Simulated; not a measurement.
## One crystal, many levels of theory: GaN (F-43m)

Wanted: a ladder of band gaps for GaN (F-43m), from density functionals to G0W0.

Program: an electronic-structure code. Level of theory: density functionals, hybrids and G0W0, plane waves, PAW. Results are calculated unless marked as measured.

**Experimental background.**

- Gap 3.23 eV: absorption onset (direct gap at Gamma) of unexcited film, from imaginary part of dielectric function; spectroscopic ellipsometry (steady-state reference of time-resolved measurement); 300 K; film on 3C-SiC/Si(001) (“Femtosecond pump-probe absorption edge spectroscopy of cubic GaN”, 2022, arxiv:2206.02223).

Report form: the programs' logs are mostly left out.

In doubt: masses and optical values from hybrid runs of this build are listed as unsure (step 10), which bears on the screening that GW takes from such a start.

### Step 1. Set-up

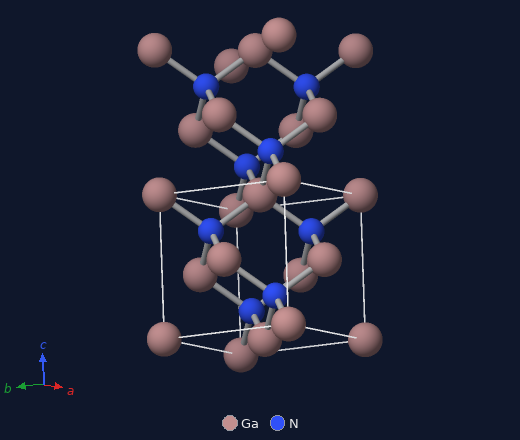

Start, viewed from a free direction; gallium pink, nitrogen blue. 1×1×2 cells are drawn. This picture shows the conventional cell, with its axes. Bonds to atoms that aren't drawn are left out. Some periodic images of atoms are drawn too.

The cell and positions are those that the Materials Project relaxed with its own functionals (PBE, PBE+U or r2SCAN), kept fixed. This is not the form that GaN usually takes at ambient conditions.

The logs state that the PAW files were generated under PBE.

### Step 2. LDA on the 8×8×8 mesh

This step: DFT, LDA, plane waves, PAW; PAW set soft_1.

input.yaml

```yaml
crystal:
  lattice:
    - [0.0, 2.2535006075, 2.2535006075]
    - [2.2535006075, 0.0, 2.2535006075]
    - [2.2535006075, 2.2535006075, 0.0]
  atoms:
    - { symbol: Ga, position: [0.0, 0.0, 0.0] }
    - { symbol: "N", position: [0.75, 0.75, 0.75] }
kpoints:
  mp_grid: { grid: [8, 8, 8] }
  band_path:
    path:
      - [0.0, 0.0, 0.0]
      - [-0.5, -0.5, 0.0]
      - [-0.375, -0.375, 0.25]
      - [-0.375, 0.0, 0.375]
      - [0.0, 0.0, 0.5]
      - [-0.5, -0.25, 0.25]
    npoints: 1
hamiltonian:
  xc: lda
  pseudopotentials: { kind: paw, paw: { folder: soft_1 }, xc_functional: pbe }
scf:
  occupations: { method: fixed }
  n_extra_bands: 4
output:
  eigenvalues: true
```

Started as:

```sh
> dft run input.yaml --threads 3 --pin off --max-ram 92160MiB --backend cuda --events-out ev --progress --plain --runs-dir out --devices 1 --max-vram 13GiB
```

Run time: 4.1 s. Hardware: 1 × NVIDIA H100 80GB HBM3 (shared by 6 runs) with 3 threads of AMD EPYC 7R13 (Zen 3), shared host; peak memory 0.85 GiB; 2.6 s of CPU time.

Numbers from this step:

```yaml
gap: 1.736 eV
valence_top_at: Γ
conduction_bottom_at: Γ
least_direct_gap: 1.736 eV
```

Over mesh and listed points the gap is 1.736 eV, direct, at k = Γ.

### Step 3. PBE on the 8×8×8 mesh

Levels along a band path and on the mesh show where this functional puts the band edges.

This step: DFT, PBE, plane waves, PAW; PAW set soft_1.

input.yaml

```yaml
crystal:
  lattice:
    - [0.0, 2.2535006075, 2.2535006075]
    - [2.2535006075, 0.0, 2.2535006075]
    - [2.2535006075, 2.2535006075, 0.0]
  atoms:
    - { symbol: Ga, position: [0.0, 0.0, 0.0] }
    - { symbol: "N", position: [0.75, 0.75, 0.75] }
kpoints:
  mp_grid: { grid: [8, 8, 8] }
  band_path:
    path:
      - [[0.0, 0.0, 0.0], [-0.5, -0.5, 0.0], [-0.375, -0.375, 0.25]]
      - [[-0.375, 0.0, 0.375], [0.0, 0.0, 0.0], [0.0, 0.0, 0.5], [-0.5, -0.25, 0.25], [-0.5, -0.5, 0.0]]
    npoints: 10
hamiltonian:
  xc: pbe
  pseudopotentials: { kind: paw, paw: { folder: soft_1 } }
scf:
  occupations: { method: fermi_dirac, width: 0.02 }
  n_extra_bands: 4
output:
  eigenvalues: true
  write_density: true
  write_potential: true
  elf: true
  volumetric_format: npy
```

Wall time 12 s (1 × NVIDIA H100 80GB HBM3 (shared by 6 runs) with 3 threads); peak memory 0.89 GiB; 4.1 s of CPU time.

This step gave:

| Property | Result |
| --- | --- |
| filled bands | 9 |
| gap | 1.718 eV |
| valence top at | Γ |
| conduction bottom at | Γ |
| least direct gap | 1.718 eV |

Over mesh and path the gap is 1.718 eV, direct, at k = Γ. PBE against LDA: 1.718 − 1.736 = −0.018 eV, with the same mesh, files and cutoff, and both edges at the same k points.

### Step 4. PBE+SOC on the 8×8×8 mesh

This run has two-component orbitals with spin-orbit coupling.

This step: DFT, PBE with spin-orbit coupling, plane waves, PAW; PAW set soft_1.

input.yaml

```yaml
crystal:
  lattice:
    - [0.0, 2.2535006075, 2.2535006075]
    - [2.2535006075, 0.0, 2.2535006075]
    - [2.2535006075, 2.2535006075, 0.0]
  atoms:
    - { symbol: Ga, position: [0.0, 0.0, 0.0] }
    - { symbol: "N", position: [0.75, 0.75, 0.75] }
kpoints:
  mp_grid: { grid: [8, 8, 8] }
  band_path:
    path:
      - [0.0, 0.0, 0.0]
      - [-0.5, -0.5, 0.0]
      - [-0.375, -0.375, 0.25]
      - [-0.375, 0.0, 0.375]
      - [0.0, 0.0, 0.5]
      - [-0.5, -0.25, 0.25]
    npoints: 1
hamiltonian:
  xc: pbe
  pseudopotentials: { kind: paw_fr, paw: { folder: soft_1 } }
scf:
  occupations: { method: fixed }
  n_extra_bands: 8
magnetization:
  noncollinear: true
  spin_orbit: true
output:
  eigenvalues: true
```

Wall time 8.1 s (1 × NVIDIA H100 80GB HBM3 (shared by 6 runs) with 3 threads); peak memory 0.88 GiB.

Numbers from this step:

```
gap                  : 1.715 eV
valence top at       : Γ
conduction bottom at : Γ
least direct gap     : 1.715 eV
```

Over mesh and listed points the gap is 1.715 eV, direct, at k = Γ. PBE+SOC against PBE: 1.715 − 1.718 = −0.003 eV, with the same mesh, set of files (read in its fully relativistic form for the spin-orbit run) and cutoff, and both edges at the same k points. The spin-orbit run sees mesh and listed points alone, so its gap is an upper bound: the coupling can move an edge off these points, the more so as this crystal has no centre of inversion, and the change over the zone, its sign included where it is small, is not known.

### Step 5. r2SCAN on the 8×8×8 mesh

r2SCAN is a meta-GGA: it depends on the kinetic-energy density as well as on the density and its gradient.

This step: DFT, r2SCAN, plane waves, PAW; PAW set soft_1.

Edit input.yaml of step 4 so:

```diff
@@ -20,10 +20,7 @@
 hamiltonian:
-  xc: pbe
-  pseudopotentials: { kind: paw_fr, paw: { folder: soft_1 } }
+  xc: r2scan
+  pseudopotentials: { kind: paw, paw: { folder: soft_1 } }
 scf:
   occupations: { method: fixed }
-  n_extra_bands: 8
-magnetization:
-  noncollinear: true
-  spin_orbit: true
+  n_extra_bands: 4
 output:
```

Run time: 9.4 s. Hardware: 1 × NVIDIA H100 80GB HBM3 (shared by 6 runs) with 3 threads; peak memory 0.89 GiB.

Numbers from this step:

```yaml
gap: 2.129 eV
valence_top_at: Γ
conduction_bottom_at: Γ
least_direct_gap: 2.129 eV
```

Over mesh and listed points the gap is 2.129 eV, direct, at k = Γ. r2SCAN against PBE: 2.129 − 1.718 = +0.411 eV. The runs also differ in plane-wave cutoff (420 eV and 500 eV), so how much of this comes from the functional alone is not known.

### Step 6. HSE06 on the 6×6×6 mesh

HSE06 mixes in a quarter of exact exchange at short range.

This step: DFT, HSE06, plane waves, PAW; PAW set soft_1.

Edit input.yaml of step 5 so:

```diff
@@ -9,3 +9,3 @@
 kpoints:
-  mp_grid: { grid: [8, 8, 8] }
+  mp_grid: { grid: [6, 6, 6] }
   band_path:
@@ -20,3 +20,3 @@
 hamiltonian:
-  xc: r2scan
+  xc: hse06
   pseudopotentials: { kind: paw, paw: { folder: soft_1 } }
```

Elapsed: 19 s, on 1 × NVIDIA H100 80GB HBM3 (shared by 6 runs) with 3 threads; peak memory 1.1 GiB.

Numbers from this step:

```yaml
gap: 2.961 eV
valence_top_at: Γ
conduction_bottom_at: Γ
least_direct_gap: 2.961 eV
exact_exchange_fraction: 0.25
```

Over mesh and listed points the gap is 2.961 eV, direct, at k = Γ. HSE06 against PBE: 2.961 − 1.718 = +1.243 eV. The runs also differ in mesh (8×8×8 and 6×6×6), so how much of this comes from the functional alone is not known.

### Step 7. PBE0 on the 6×6×6 mesh

PBE0 mixes in a quarter of exact exchange at all distances.

This step: DFT, PBE0, plane waves, PAW; PAW set soft_1.

Edit input.yaml of step 6 so:

```diff
@@ -20,3 +20,3 @@
 hamiltonian:
-  xc: hse06
+  xc: pbe0
   pseudopotentials: { kind: paw, paw: { folder: soft_1 } }
@@ -27 +27,5 @@
   eigenvalues: true
+  write_density: true
+  write_potential: true
+  elf: true
+  volumetric_format: npy
```

Wall time 13 s (1 × NVIDIA H100 80GB HBM3 (shared by 6 runs) with 3 threads); peak memory 1.1 GiB.

This step gave:

* gap: 3.654 eV
* valence top at: Γ
* conduction bottom at: Γ
* least direct gap: 3.654 eV
* exact-exchange fraction: 0.25

Over mesh and listed points the gap is 3.654 eV, direct, at k = Γ. PBE0 against HSE06: 3.654 − 2.961 = +0.693 eV, with the same mesh, files and cutoff, and both edges at the same k points.

### Step 8. DDH-PBE0 on the 6×6×6 mesh

The input asks for a share of exact exchange of one over the crystal's ε∞, which the program works out first.

This step: DFT, dielectric-dependent PBE0 (fraction 1/eps_inf of PBE), plane waves, PAW; PAW set soft_1.

Edit input.yaml of step 7 so:

```diff
@@ -8,2 +8,3 @@
     - { symbol: "N", position: [0.75, 0.75, 0.75] }
+  host: atoms
 kpoints:
@@ -20,3 +21,6 @@
 hamiltonian:
-  xc: pbe0
+  xc:
+    exchange: pbe
+    correlation: pbe
+    exx: { coeff: inverse_dielectric }
   pseudopotentials: { kind: paw, paw: { folder: soft_1 } }
```

Elapsed: 23 s, on 1 × NVIDIA H100 80GB HBM3 (shared by 6 runs) with 3 threads; peak memory 1.1 GiB; 24 s of CPU time.

Numbers from this step:

```yaml
gap: 2.998 eV
valence_top_at: Γ
conduction_bottom_at: Γ
least_direct_gap: 2.998 eV
exact_exchange_fraction: 0.1679
```

Over mesh and listed points the gap is 2.998 eV, direct, at k = Γ. DDH-PBE0 against PBE0: 2.998 − 3.654 = −0.656 eV, with the same mesh, files and cutoff, and both edges at the same k points.

### Step 9. G0W0@PBE, 6×6×6 mesh, 146 empty bands, screening to 200 eV, PAW set soft_1 files

G0W0 replaces the xc potential by a self-energy built once from the orbitals of the start. Levels are corrected in the window of bands that the input names, at points of the mesh.

This step: G0W0 on PBE, plane waves, PAW; PAW set soft_1.

input.yaml

```yaml
crystal:
  lattice:
    - [0.0, 2.2535006075, 2.2535006075]
    - [2.2535006075, 0.0, 2.2535006075]
    - [2.2535006075, 2.2535006075, 0.0]
  atoms:
    - { symbol: Ga, position: [0.0, 0.0, 0.0] }
    - { symbol: "N", position: [0.75, 0.75, 0.75] }
kpoints:
  mp_grid: { grid: [6, 6, 6] }
hamiltonian:
  xc: pbe
  pseudopotentials: { kind: paw, paw: { folder: soft_1 } }
scf:
  occupations: { method: fixed }
gw:
  n_empty_bands: 146
  ecut_chi: 200.0
  qp_bands: [v2, c2]
  qp_kpoints: band_edges
  screening: { model: contour_deformation }
```

Elapsed: 16 s, on 1 × NVIDIA H100 80GB HBM3 (shared by 6 runs) with 3 threads; peak memory 1.1 GiB.

Numbers from this step:

| Property | Result |
| --- | --- |
| bands summed | 155 |
| RPA ε∞ on this mesh (eigenvalues) | 6.601, 6.601, 6.601 |
| plane waves in the screening matrix | 169 |
| G0W0 gap over the corrected points | 2.831 eV |
| k of the valence top | 0, 0, 0 |
| k of the conduction bottom | 0, 0, 0 |
| starting gap on the mesh | 1.717 eV |
| Z at the valence top | 0.7619 |
| Z at the conduction bottom | 0.7964 |
| least direct G0W0 gap over the corrected points | 2.831 eV |

Over 8 of 16 irreducible mesh points the G0W0 gap is 2.831 eV, direct, at k = Γ. The PBE gap of this run on the mesh is 1.717 eV. The two states that bound the G0W0 gap lie that far apart at the start, so the correction of the gap is 2.831 − 1.717 = +1.114 eV.

### Step 10. G0W0@HSE06, 6×6×6 mesh, 68 empty bands, screening to 120 eV, PAW set soft_1 files

This step: G0W0 on HSE06, plane waves, PAW; PAW set soft_1.

Edit input.yaml of step 9 so:

```diff
@@ -11,3 +11,3 @@
 hamiltonian:
-  xc: pbe
+  xc: hse06
   pseudopotentials: { kind: paw, paw: { folder: soft_1 } }
@@ -16,4 +16,4 @@
 gw:
-  n_empty_bands: 146
-  ecut_chi: 200.0
+  n_empty_bands: 68
+  ecut_chi: 120
   qp_bands: [v2, c2]
```

The job ended after 26 s (1 × NVIDIA H100 80GB HBM3 (shared by 6 runs) with 3 threads; peak memory 1.2 GiB).

Numbers from this step:

```yaml
bands_summed: 77
rpa_eps_infinity_on_this_mesh_eigenvalues: 4.725, 4.725, 4.725
plane_waves_in_the_screening_matrix: 65
g0w0_gap_over_the_corrected_points: 3.407 eV
k_of_the_valence_top: 0, 0, 0
k_of_the_conduction_bottom: 0, 0, 0
starting_gap_on_the_mesh: 2.961 eV
z_at_the_valence_top: 0.8002
z_at_the_conduction_bottom: 0.8311
least_direct_g0w0_gap_over_the_corrected_points: 3.407 eV
```

Over 8 of 16 irreducible mesh points the G0W0 gap is 3.407 eV, direct, at k = Γ. The HSE06 gap of this run on the mesh is 2.961 eV. The two states that bound the G0W0 gap lie that far apart at the start, so the correction of the gap is 3.407 − 2.961 = +0.446 eV. G0W0@HSE06 against G0W0@PBE with 77 bands (a further run, in the table below): 3.407 − 2.793 = +0.614 eV, with the same mesh, files and cutoffs, and both edges at the same k points.

### Step 11. G0W0@LDA, 6×6×6 mesh, 68 empty bands, screening to 120 eV, PAW set soft_1 files

This step: G0W0 on LDA, plane waves, PAW; PAW set soft_1.

Edit input.yaml of step 10 so:

```diff
@@ -11,4 +11,4 @@
 hamiltonian:
-  xc: hse06
-  pseudopotentials: { kind: paw, paw: { folder: soft_1 } }
+  xc: lda
+  pseudopotentials: { kind: paw, paw: { folder: soft_1 }, xc_functional: pbe }
 scf:
```

Elapsed: 14 s, on 1 × NVIDIA H100 80GB HBM3 (shared by 6 runs) with 3 threads; peak memory 0.97 GiB; 7.5 s of CPU time.

Numbers from this step:

```
bands summed                                    : 77
RPA ε∞ on this mesh (eigenvalues)               : 6.705, 6.705, 6.705
plane waves in the screening matrix             : 65
G0W0 gap over the corrected points              : 2.844 eV
k of the valence top                            : 0, 0, 0
k of the conduction bottom                      : 0, 0, 0
starting gap on the mesh                        : 1.734 eV
Z at the valence top                            : 0.7645
Z at the conduction bottom                      : 0.7972
least direct G0W0 gap over the corrected points : 2.844 eV
```

Over 8 of 16 irreducible mesh points the G0W0 gap is 2.844 eV, direct, at k = Γ. The LDA gap of this run on the mesh is 1.734 eV. The two states that bound the G0W0 gap lie that far apart at the start, so the correction of the gap is 2.844 − 1.734 = +1.110 eV. G0W0@LDA against G0W0@HSE06 with 77 bands: 2.844 − 3.407 = −0.563 eV, with the same mesh, files and cutoffs, and both edges at the same k points.

(Part 1 of 2 ends here.)

[Paths, hosts, dates, memory and timing lines, banners, echoed tables and standing remarks are left out of the program output.]

[Logs are printed without paths, hosts, clocks, repeated set-up lines and the standing remarks that a program may print on its own settings, such as how far it seeks lower states.]

[Runs of the session that timed out or met a known fault of the program may be left out.]

[Cells called generated may have been cut or substituted from an entry of the Crystallography Open Database or the Materials Project.]

[Hosts, paths, dates, database ids (printed as entryN), source tags and the programs' standing remarks are cut or masked in the printed files.]

[Where an RPA ε∞ is given, it is that of the G0W0 mesh and is not shown converged in it. Names of k-points follow the symmetry that the program found, which can be lower than the space group named. Band edges on a path are those of the sampled points; other points can move an edge, and change direct to indirect where valleys lie close.]

[Hybrid gaps are those of their k-mesh and are not shown converged in it.]
